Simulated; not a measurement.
# Charge states of H_O in SiO₂

H on an O site (H_O) in SiO₂ (P3₁21), in a supercell of 72 atoms. The total energies were computed with HSE06. Formation energies are given with chemical potentials of the pure elements. For O that is the O-rich limit. Other conditions shift all charge states alike, by an amount that depends on the compounds of H too. Each straight piece belongs to one charge state, whose charge is the slope; dots mark the transition levels.

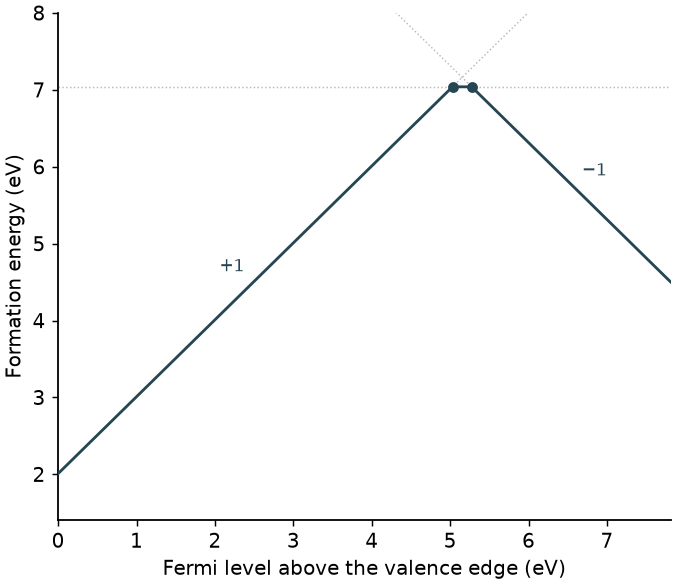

As the Fermi level rises through the gap, the lowest state goes +1 → 0 → −1. The transition levels are ε(+1/0) = 5.03 eV and ε(0/−1) = 5.27 eV above the valence edge.

Charge states from +2 to −1 were run. In charge state +2 carriers would sit in a band of the host, so it is left out. Charged states carry corrections for the periodic images and the potential's zero, of up to 0.45 eV. The gap is 7.81 eV in HSE06; for gaps this wide it too falls short as a rule. The chemical potential of H is that of the pure element; where a compound with the host's elements holds it more firmly, the true limit is lower, which raises all these energies alike and leaves the levels alone.

Wall times in the study that this comes from, which may hold more runs than are used here, all on 8 threads of Intel Xeon 6975P-C (Granite Rapids), shared host:

| run | level | formula | atoms | charge | k-mesh | cutoff | wall time |
| --- | --- | --- | --- | --- | --- | --- | --- |
| relaxation of atoms | HSE06 | Si24HO47 | 72 | -1 | 1×1×1 | 420 eV | 2.1 min |
| relaxation of atoms | HSE06, spin-polarised | Si24HO47 | 72 | 0 | 1×1×1 | 420 eV | 3.9 min |
| relaxation of atoms | HSE06 | Si24HO47 | 72 | +1 | 1×1×1 | 420 eV | 99 s |
| relaxation of atoms | HSE06, spin-polarised | Si24HO47 | 72 | +2 | 1×1×1 | 420 eV | 9.7 min |
| relaxation of atoms | HSE06 | SiO2 | 18 | 0 | 2×2×1 | 420 eV | 12 s |
| SCF, from a saved state | HSE06 | Si24HO47 | 72 | -1 | 1×1×1 | 420 eV | 25 s |
| SCF and fields at the nuclei, from a saved state | HSE06, spin-polarised | Si24HO47 | 72 | 0 | 1×1×1 | 420 eV | 60 s |
| SCF, from a saved state | HSE06 | Si24HO47 | 72 | +1 | 1×1×1 | 420 eV | 27 s |
| SCF and fields at the nuclei, from a saved state | HSE06, spin-polarised | Si24HO47 | 72 | +2 | 1×1×1 | 420 eV | 69 s |
| SCF and bands | HSE06 | SiO2 | 18 | 0 | 2×2×1 | 420 eV | 5.7 min |
| place-levels (post-processing) | HSE06 | Si24HO47 | 72 | 0 | – | – | 0.21 s |

Each time is that of one step. Some steps read the files of earlier runs, which need not all be listed here.
